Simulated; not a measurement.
## Geometry relaxation, with input and output: SrC2

The run: geometry relaxation of SrC2 (6 atoms in the cell). Method and program: DFT PBE + D3(BJ) with three-body term, scalar-relativistic, plane waves, PAW, no spin polarisation.

The structure derives from an entry of the Crystallography Open Database. It belongs to a series of runs on one base structure; here: volume 19.176 Å³/atom. Figures and captions count atoms from 1; the log counts them from 0 in places.

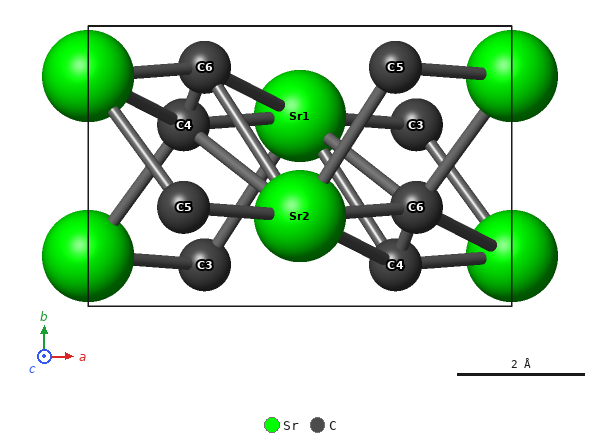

Fig. 1: The input geometry (ball-and-stick view of the cell 2 times as large as that of the calculation, set on its symmetry axes, along the c axis; atoms are numbered from 1 in the order of the input). An atom can appear more than once, as a periodic image.

Results in brief

```json
{"quantity": "outcome", "value": "converged"}
{"quantity": "space group (tolerance 0.01 Å)", "value": "C2/c (15)"}
{"quantity": "electrons treated", "value": "36"}
{"quantity": "free energy", "value": "−8093.0953 eV"}
{"quantity": "dispersion energy", "value": "−0.9524 eV"}
{"quantity": "Fermi energy", "value": "5.439 eV"}
{"quantity": "gap on the k-point mesh", "value": "2.23 eV"}
{"quantity": "pressure", "value": "−0.41 GPa"}
{"quantity": "final volume", "value": "115.06 Å³"}
{"quantity": "largest force (length of the vector) at the end", "value": "0.005 eV/Å"}
{"quantity": "final cell", "value": "a = 4.147 Å, b = 4.147 Å, c = 7.802 Å, α = 105.16°, β = 105.16°, γ = 64.38°"}
{"quantity": "hardware", "value": "4 threads of Arm Neoverse V2, 24 GiB of memory available, shared host"}
{"quantity": "wall time", "value": "8.6 s (CPU time 32 s)"}
{"quantity": "peak memory", "value": "0.45 GiB"}
```

Input file
```yaml
crystal:
  lattice:
    - [3.5128339694, -2.2084293957, -0.0327311695]
    - [3.5128339694, 2.2084293957, -0.0327311695]
    - [-2.3364481901, 0.0, 7.4372709926]
  atoms:
    - { symbol: Sr, position: [0.8211769632, 0.1788230368, 0.25] }
    - { symbol: Sr, position: [0.1788230368, 0.8211769632, 0.75] }
    - { symbol: C, position: [0.1273127634, 0.4220677571, 0.0585750714] }
    - { symbol: C, position: [0.5779322429, 0.8726872366, 0.4414249286] }
    - { symbol: C, position: [0.8726872366, 0.5779322429, 0.9414249286] }
    - { symbol: C, position: [0.4220677571, 0.1273127634, 0.5585750714] }
basis:
  ecutwfc: 420
  ecutrho_ratio: 4
kpoints:
  mp_grid: { grid: [6, 6, 4] }
hamiltonian:
  xc: pbe
  dispersion: d3bjatm
scf:
  occupations: { method: gaussian, width: 0.05 }
output:
  forces: true
  stress: true
  eigenvalues: true
relax:
  f_tol: 0.01
  max_steps: 40
  cell: { stress_tol: 0.1, fix: [volume] }
```

Run as:
```bash
dft run input.yaml --threads 4 --pin off --max-ram 8192MiB --backend cpu --events-out ev --progress --plain --runs-dir out
```

Log
```
Engine: dft, aarch64-unknown-linux-gnu
Pseudopotentials: kind: paw
Pseudopotential: Sr, paw, valence charge 10, recommended cutoff 420 eV (normal), Sr.paw
Pseudopotential: C, paw, valence charge 4, recommended cutoff 420 eV (normal), C.paw
Functional definition: PBE
  parameter kappa = 0.804
  parameter beta = 0.06672455060314922
  exchange = pbe_x(kappa = kappa, mu = beta*pi^2/3)
  correlation = pbe_c(beta = beta)
Crystal: 6 atoms, lattice volume = 115.057 Å³
Basis set: ecut = 420 eV, 2239 PW (Γ), exchange–correlation on 60×60×108 points (8 copies of the dense FFT grid, shifted against one another)
Bands: 24, of which v1, the nominal top of the filled ones, is band 18 counted from 1 (17 counted from 0)
Symmetry: 4 space group operations
Space group: C2/c (ITA 15), of the structure as read, at distance tolerance 4.9e-5 Å
k-points: 47 of 144
Non-local potential: Sr, projectors of the file, l = 0: 3, l = 1: 2, l = 2: 2
Non-local potential: C, projectors of the file, l = 0: 2, l = 1: 2, l = 2: 1
PAW form: soft (Blöchl's): semilocal exchange-correlation on the pseudo side does not see the compensation charge
PAW one-centre angular grid: Sr, 110 points (default); XC on 64 Gauss nodes
PAW one-centre angular grid: C, 110 points (default); XC on 64 Gauss nodes
Initial density: superposition of atomic densities (neutral atoms: chi_scale 0, normalization atom), corrected by the library's trained network
Initial wavefunctions: pseudopotential atomic-orbital guess
Functional: x = pbe(κ = 0.804, μ = 0.2195149727645171), c = pbe(β = 0.06672455060314922)
SCF iter   1: F=—  HF=-8093.087158 eV  |F-HF|=—  |Δ(HF+E_count)|=         —  Δρ=1.87e-3  dr2=4.83e-3  ethr=1.77e-3  ⟨swp⟩=9.7  Hψ=7480  notcnv=0  defer=2
preconditioner: auto → Resta (q_TF=auto, 2.248 Å⁻¹)  ε∞=3.2  [insulator: Δε(μ)=2.253 eV  Ē_g=13.173 eV  σ=0.050 eV  W_gap=1.00  n_scr=26 (ndim 8)  ℏωp=19.6 eV  f_vac=0.000  D(μ)=0.00/eV (n_scr^D=0)  ε∞_Penn≈3.2]
SCF iter   2: F=—  HF=-8093.093060 eV  |F-HF|=—  |Δ(HF+E_count)|=   5.90e-3  Δρ=9.38e-4  dr2=7.24e-4  ethr=1.34e-5  ⟨swp⟩=2.7  Hψ=2701  notcnv=0  defer=20
SCF iter   3: F=—  HF=-8093.094729 eV  |F-HF|=—  |Δ(HF+E_count)|=   1.67e-3  Δρ=4.13e-4  dr2=1.75e-4  ethr=2.01e-6  ⟨swp⟩=2.3  Hψ=1438  notcnv=0  defer=20
SCF iter   4: F=—  HF=-8093.095051 eV  |F-HF|=—  |Δ(HF+E_count)|=   3.22e-4  Δρ=5.95e-5  dr2=5.35e-6  ethr=4.87e-7  ⟨swp⟩=2.9  Hψ=1812  notcnv=0  defer=20
SCF iter   5: F=—  HF=-8093.095050 eV  |F-HF|=—  |Δ(HF+E_count)|=   1.03e-6  Δρ=1.35e-5  dr2=2.36e-7  ethr=1.49e-8  ⟨swp⟩=2.0  Hψ=1787  notcnv=0  defer=20
SCF iter   6: F=-8093.095050 eV  HF=-8093.095050 eV  |F-HF|=1.36e-8  |Δ(HF+E_count)|=   2.86e-7  Δρ=2.78e-6  dr2=9.47e-9  ethr=2.78e-10  ⟨swp⟩=12.3  Hψ=6292  notcnv=0
SCF 1 converged in 6 iterations: F = -8093.095050 eV  dr2 = 9.47e-9
  greatest PAW one-centre occupation: 0.987 electrons in one spin orbital (limit 2), on the Sr atom at site 1 (counted from 0), in its partial waves of l = 0
relax step   1: F+E_penalty+E_count = -8093.09504990 eV  Δ(F+E_penalty+E_count) = +0.000e0 eV  max|allowed force component| = 8.608e-2 eV/Å  Δτ_max = 0.0000 Å  P = -0.268 GPa  Ω = 115.057 Å³  fix = [volume]  reactions: volume -0.268 GPa  (6 SCF iters, dr2 threshold 1.00e-7 eV, accepted)
Initial density: handed on by an earlier stage of this run
Initial wavefunctions: those handed on with the density
iter 1 solved again at ethr=7.75e-7 eV; its pass at ethr=3.10e-3 eV (dr2=2.79e-4 eV) is discarded
SCF iter   1: F=—  HF=-8093.095260 eV  |F-HF|=—  |Δ(HF+E_count)|=         —  Δρ=6.21e-4  dr2=2.53e-4  ethr=7.75e-7  ⟨swp⟩=3.4  Hψ=7755  notcnv=0
preconditioner: auto → Resta (q_TF=auto, 2.248 Å⁻¹)  ε∞=3.2  [insulator: Δε(μ)=2.228 eV  Ē_g=13.167 eV  σ=0.050 eV  W_gap=1.00  n_scr=26 (ndim 8)  ℏωp=19.6 eV  f_vac=0.000  D(μ)=0.00/eV (n_scr^D=0)  ε∞_Penn≈3.2]
SCF iter   2: F=—  HF=-8093.095214 eV  |F-HF|=—  |Δ(HF+E_count)|=   4.59e-5  Δρ=2.89e-4  dr2=4.88e-5  ethr=7.01e-7  ⟨swp⟩=2.3  Hψ=1497  notcnv=0
SCF iter   3: F=—  HF=-8093.095209 eV  |F-HF|=—  |Δ(HF+E_count)|=   4.91e-6  Δρ=4.99e-5  dr2=2.34e-6  ethr=1.36e-7  ⟨swp⟩=2.3  Hψ=1620  notcnv=0
SCF iter   4: F=-8093.095210 eV  HF=-8093.095210 eV  |F-HF|=1.03e-7  |Δ(HF+E_count)|=   3.51e-7  Δρ=1.18e-5  dr2=1.99e-7  ethr=1.29e-9  ⟨swp⟩=8.4  Hψ=6149  notcnv=0
SCF 2 converged in 4 iterations: F = -8093.095210 eV  dr2 = 1.99e-7
relax step   2: F+E_penalty+E_count = -8093.09520990 eV  Δ(F+E_penalty+E_count) = -1.600e-4 eV  max|allowed force component| = 1.987e-2 eV/Å  Δτ_max = 0.0041 Å  P = -0.397 GPa  Ω = 115.057 Å³  energy of the carried Pulay correction = -2.073e-17 eV  fix = [volume]  reactions: volume -0.397 GPa  (4 SCF iters, dr2 threshold 4.63e-7 eV, accepted)
iter 1 solved again at ethr=6.32e-7 eV; its pass at ethr=3.10e-3 eV (dr2=2.28e-4 eV) is discarded
SCF iter   1: F=—  HF=-8093.095306 eV  |F-HF|=—  |Δ(HF+E_count)|=         —  Δρ=5.80e-4  dr2=2.05e-4  ethr=6.32e-7  ⟨swp⟩=3.0  Hψ=6880  notcnv=0
preconditioner: auto → Resta (q_TF=auto, 2.248 Å⁻¹)  ε∞=3.2  [insulator: Δε(μ)=2.231 eV  Ē_g=13.166 eV  σ=0.050 eV  W_gap=1.00  n_scr=26 (ndim 8)  ℏωp=19.6 eV  f_vac=0.000  D(μ)=0.00/eV (n_scr^D=0)  ε∞_Penn≈3.2]
SCF iter   2: F=—  HF=-8093.095272 eV  |F-HF|=—  |Δ(HF+E_count)|=   3.33e-5  Δρ=2.75e-4  dr2=4.51e-5  ethr=5.71e-7  ⟨swp⟩=1.6  Hψ=1337  notcnv=0
SCF iter   3: F=—  HF=-8093.095268 eV  |F-HF|=—  |Δ(HF+E_count)|=   4.51e-6  Δρ=2.87e-5  dr2=9.57e-7  ethr=1.25e-7  ⟨swp⟩=2.1  Hψ=1511  notcnv=0
SCF iter   4: F=—  HF=-8093.095261 eV  |F-HF|=—  |Δ(HF+E_count)|=   7.33e-6  Δρ=8.64e-6  dr2=1.06e-7  ethr=2.66e-9  ⟨swp⟩=2.1  Hψ=1738  notcnv=0
SCF iter   5: F=-8093.095261 eV  HF=-8093.095261 eV  |F-HF|=5.73e-9  |Δ(HF+E_count)|=   3.88e-8  Δρ=2.66e-6  dr2=5.89e-9  ethr=6.86e-11  ⟨swp⟩=7.9  Hψ=5865  notcnv=0
SCF 3 converged in 5 iterations: F = -8093.095261 eV  dr2 = 5.89e-9
relax step   3: F+E_penalty+E_count = -8093.09526070 eV  Δ(F+E_penalty+E_count) = -5.080e-5 eV  max|allowed force component| = 3.749e-3 eV/Å  Δτ_max = 0.0034 Å  P = -0.406 GPa  Ω = 115.057 Å³  energy of the carried Pulay correction = -6.218e-17 eV  fix = [volume]  reactions: volume -0.406 GPa  (5 SCF iters, dr2 threshold 2.47e-8 eV, accepted)
Initial wavefunctions: pseudopotential atomic-orbital guess (no wavefunctions were taken with the density)
iter 1 solved again at ethr=1.20e-6 eV; its pass at ethr=3.10e-3 eV (dr2=4.33e-4 eV) is discarded
SCF iter   1: F=—  HF=-8093.095268 eV  |F-HF|=—  |Δ(HF+E_count)|=         —  Δρ=6.50e-6  dr2=2.19e-8  ethr=1.20e-6  ⟨swp⟩=3.7  Hψ=10762  notcnv=0
eigensolver tolerance schedule: the retry pair's looser diagonalisation over-reported the residual by 19788.93 of it (diagonalisation noise at an unbounded share of the residual, at the tolerance the schedule requests for it); recorded, not acted on — ethr = c·dr2/N_el stays at c = 1.0e-1
preconditioner: auto → Resta (q_TF=auto, 2.248 Å⁻¹)  ε∞=3.2  [insulator: Δε(μ)=2.231 eV  Ē_g=13.167 eV  σ=0.050 eV  W_gap=1.00  n_scr=26 (ndim 8)  ℏωp=19.6 eV  f_vac=0.000  D(μ)=0.00/eV (n_scr^D=0)  ε∞_Penn≈3.2]
SCF iter   2: F=—  HF=-8093.095264 eV  |F-HF|=—  |Δ(HF+E_count)|=   3.30e-6  Δρ=3.30e-6  dr2=6.66e-9  ethr=6.08e-11  ⟨swp⟩=4.1  Hψ=3158  notcnv=0
SCF iter   3: F=—  HF=-8093.095264 eV  |F-HF|=—  |Δ(HF+E_count)|=   1.01e-8  Δρ=2.02e-6  dr2=2.23e-9  ethr=1.85e-11  ⟨swp⟩=2.0  Hψ=1416  notcnv=0
SCF iter   4: F=-8093.095264 eV  HF=-8093.095264 eV  |F-HF|=7.28e-12  |Δ(HF+E_count)|=   7.91e-9  Δρ=3.86e-7  dr2=1.67e-10  ethr=1.00e-12  ⟨swp⟩=6.0  Hψ=6065  notcnv=0
SCF 4 converged in 4 iterations: F = -8093.095264 eV  dr2 = 1.67e-10
relax step   4: F+E_penalty+E_count = -8093.09526446 eV  Δ(F+E_penalty+E_count) = -3.765e-6 eV  max|allowed force component| = 3.789e-3 eV/Å  Δτ_max = 0.0000 Å  P = -0.406 GPa  Ω = 115.057 Å³  fix = [volume]  reactions: volume -0.406 GPa  stress off target by 2.56e-2 GPa on what of the cell is left free  SCF on the basis re-selected at this cell (its energy is not comparable with the rows above)  (4 SCF iters)
```

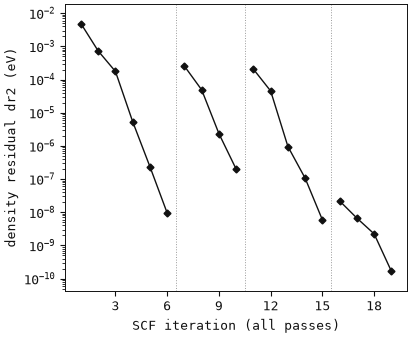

Fig. 2: Convergence of the self-consistent field: density residual dr2 against the SCF iteration. The dotted lines part the SCF passes of the relaxation: geometry steps, rejected trials and re-solves on a re-selected basis. The passes take 6, 4, 5 and 4 iterations.

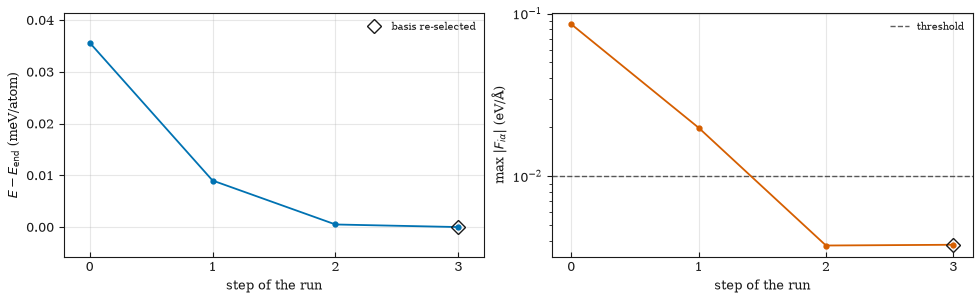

Fig. 3: Progress of the relaxation, step by step (the first geometry is step 0 here and step 1 in the log). No atom moves by more than 0.005 Å relative to the cell. The space group stays C2/c (No. 15). Over 2 geometry steps the energy falls by next to nothing (0.0 meV per atom). Largest force component: 0.086 eV/Å at the start, 0.0038 eV/Å at the end. The pressure goes from −0.27 to −0.41 GPa. A last SCF at the same geometry on a re-selected plane-wave basis shifts the energy by next to nothing (0.0 meV per atom). (Atoms are counted from 1 in the order of the input.)

```
basis re-selected at this cell: Δ(F+E_penalty+E_count) = -3.765e-6 eV, ΔP = -0.000 GPa vs the last step (what re-selecting the basis moved, of the pressure what is left beyond the Pulay correction that the steps carried, after the strain that the cell walked since its last selection, with what the two solves' SCF thresholds leave and, on support functions, any second-order correction that the steps lacked; it is no measure of the basis error at this ecutwfc). This SCF's stress stands 2.56e-2 GPa from its target on what of the cell is left free (relax.cell.stress_tol is 1.00e-1 GPa) and its largest allowed force component is 3.79e-3 eV/Å (relax.f_tol is 1.00e-2 eV/Å): within both
SCF converged after 4 iterations
Free energy (F): -8093.095264 eV
Harris-Foulkes:  -8093.095264 eV  (|F-HF|=7.28e-12)
Internal energy: -8093.095264 eV  (E = F + TS)
E sigma→0 (E₀):  -8093.095264 eV
Fermi energy:    5.439406 eV
--- Per-component energies (eV) ---
  E_band       = -224.550500
  E_kinetic    = 836.202368
  E_local      = -1822.627462  (includes V_loc(G=0)·N_el)
  E_nonlocal   = 516.913288
  E_hartree    = 454.569771
  E_xc         = -536.250064
  E_vxc        = -558.112176  (∫ρ·V_xc dr)
  E_paw        = -5784.706073  (= ΣΔE_a)
  E_vpaw       = -106.066218  (= ΣTr[D̂ρ^β])
  E_aug_tail   = 0.000024  (compensation charges beyond the density's cutoff)
  E_ewald      = -1756.244728
  E_disp       = -0.952388  (pairwise vdW)
  E_smearing   = -0.000000  (= −TS)
  E_closure    = -0.000000  (closes the sum)
  Σ components = -8093.095264   (vs F -8093.095264, Δ=0.00e0)
--- Forces (eV/Å), atoms counted from 1 ---
  atom   1  Sr     0.00000000     0.00138787    -0.00000000
  atom   2  Sr    -0.00000000    -0.00138787     0.00000000
  atom   3  C     -0.00237955    -0.00070213    -0.00378862
  atom   4  C      0.00237955    -0.00070213     0.00378862
  atom   5  C      0.00237955     0.00070213     0.00378862
  atom   6  C     -0.00237955     0.00070213    -0.00378862
  max |Σ_I F_I| component: 2.17e-19 eV/Å
--- Stress (GPa, compression-positive) ---
       -0.398642       0.000000       0.012802
        0.000000      -0.430367      -0.000000
        0.012803      -0.000000      -0.389752
  P = ⅓ Tr σ = -0.4063 GPa (-4.063 kbar)
--- Band table (eV; the first three rows and the last of 47) ---
  k-point 0: bands = ["-28.4830", "-28.4710", "-10.8548", "-10.4952", "-10.4396", "-10.4282", "-10.4253", "-10.4088", "-7.6293", "-7.1619", "0.6444", "1.8477", "2.7445", "3.2167", "3.4556", "3.4880", "3.9218", "4.0859", "7.6204", "8.4885", "8.9167", "9.2181", "10.3494", "11.0884"]
  k-point 1: bands = ["-28.4812", "-28.4728", "-10.8077", "-10.5555", "-10.4350", "-10.4343", "-10.4183", "-10.4127", "-7.5553", "-7.2259", "0.7863", "1.6328", "2.6895", "3.1665", "3.3538", "3.7859", "3.8088", "4.1963", "7.7594", "8.6966", "8.7520", "9.0404", "10.4458", "10.8864"]
  k-point 2: bands = ["-28.4770", "-28.4770", "-10.6873", "-10.6873", "-10.4363", "-10.4363", "-10.4139", "-10.4139", "-7.3857", "-7.3857", "1.1685", "1.1685", "2.8531", "2.8531", "3.5478", "3.5478", "4.1494", "4.1494", "8.1671", "8.1671", "9.0203", "9.0203", "10.5599", "10.5599"]
  k-point 46: bands = ["-28.4605", "-28.4605", "-10.7421", "-10.7421", "-10.5576", "-10.5576", "-10.4995", "-10.4995", "-7.3000", "-7.3000", "1.4138", "1.4138", "2.4782", "2.4782", "3.2065", "3.2065", "4.0229", "4.0229", "7.7834", "7.7834", "10.0397", "10.0397", "11.7458", "11.7458"]
--- Relaxed structure (3 steps of the walk, 3 accepted, 1 SCFs on fresh bases) ---
  F+E_penalty+E_count = -8093.09526446 eV   max|allowed force component| = 3.789e-3 eV/Å   (the final SCF, on the basis selected at the relaxed cell)
  cell:  # Å, volume = 115.0566 Å³
    - [3.5090808240192195, -2.209195260139315, -0.0346249650421511]
    - [3.5090808240192195, 2.209195260139315, -0.0346249650421511]
    - [-2.337899375018558, 0.0, 7.443927315761885]
  atoms:
    - { symbol: Sr, position: [0.8216273571209206, 0.17837264287907936, 0.25] }
    - { symbol: Sr, position: [0.17837264287907947, 0.8216273571209207, 0.75] }
    - { symbol: C, position: [0.12755398763519407, 0.4223328337035029, 0.05866304442935993] }
    - { symbol: C, position: [0.577667166296497, 0.8724460123648059, 0.44133695557064007] }
    - { symbol: C, position: [0.8724460123648061, 0.5776671662964972, 0.9413369555706402] }
    - { symbol: C, position: [0.42233283370350294, 0.1275539876351941, 0.55866304442936] }
```

Trajectory as extended XYZ (Å, eV, eV/Å), 4 frames, from step=1 to step=4
```
6
Lattice="3.5128 -2.2084 -0.0327 3.5128 2.2084 -0.0327 -2.3364 0.0000 7.4373" Properties=species:S:1:pos:R:3:forces:R:3 step=1 energy=-8093.09505 pressure_GPa=-0.27
Sr    2.9287   -1.4186    1.8266    0.0000  -0.0030   0.0000
Sr    1.7605    1.4186    5.5452    0.0000   0.0030   0.0000
C     1.7930    0.6509    0.4177    0.0089  -0.0861   0.0802
C     4.0644    0.6509    3.2355   -0.0089  -0.0861  -0.0802
C     2.8962   -0.6509    6.9542   -0.0089   0.0861  -0.0802
C     0.6248   -0.6509    4.1363    0.0089   0.0861   0.0802
6
Lattice="3.5084 -2.2085 -0.0344 3.5084 2.2085 -0.0344 -2.3369 0.0000 7.4477" Properties=species:S:1:pos:R:3:forces:R:3 step=2 energy=-8093.09521 pressure_GPa=-0.40
Sr    2.9242   -1.4228    1.8275    0.0000   0.0063   0.0000
Sr    1.7557    1.4228    5.5514    0.0000  -0.0063   0.0000
C     1.7923    0.6488    0.4154   -0.0003  -0.0105   0.0199
C     4.0561    0.6488    3.2396    0.0003  -0.0105  -0.0199
C     2.8876   -0.6488    6.9635    0.0003   0.0105  -0.0199
C     0.6238   -0.6488    4.1393   -0.0003   0.0105   0.0199
6
Lattice="3.5091 -2.2092 -0.0346 3.5091 2.2092 -0.0346 -2.3379 0.0000 7.4439" Properties=species:S:1:pos:R:3:forces:R:3 step=3 energy=-8093.09526 pressure_GPa=-0.41
Sr    2.9246   -1.4211    1.8264    0.0000   0.0014   0.0000
Sr    1.7557    1.4211    5.5483    0.0000  -0.0014   0.0000
C     1.7924    0.6512    0.4176   -0.0024  -0.0007  -0.0037
C     4.0568    0.6512    3.2351    0.0024  -0.0007   0.0037
C     2.8878   -0.6512    6.9570    0.0024   0.0007   0.0037
C     0.6235   -0.6512    4.1396   -0.0024   0.0007  -0.0037
6
Lattice="3.5091 -2.2092 -0.0346 3.5091 2.2092 -0.0346 -2.3379 0.0000 7.4439" Properties=species:S:1:pos:R:3:forces:R:3 step=4 energy=-8093.09526 pressure_GPa=-0.41
Sr    2.9246   -1.4211    1.8264    0.0000   0.0014   0.0000
Sr    1.7557    1.4211    5.5483    0.0000  -0.0014   0.0000
C     1.7924    0.6512    0.4176   -0.0024  -0.0007  -0.0038
C     4.0568    0.6512    3.2351    0.0024  -0.0007   0.0038
C     2.8878   -0.6512    6.9570    0.0024   0.0007   0.0038
C     0.6235   -0.6512    4.1396   -0.0024   0.0007  -0.0038
```

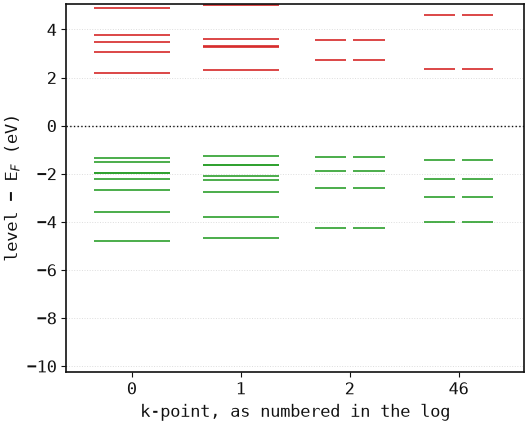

Fig. 4: Kohn–Sham levels near the Fermi level (dotted) at the few k-points that the log prints; levels within 0.02 eV of each other stand side by side. Among these points the highest filled and lowest empty levels are 3.42 eV apart; the gap on the full mesh, 2.23 eV, has an edge at a point that isn't printed.
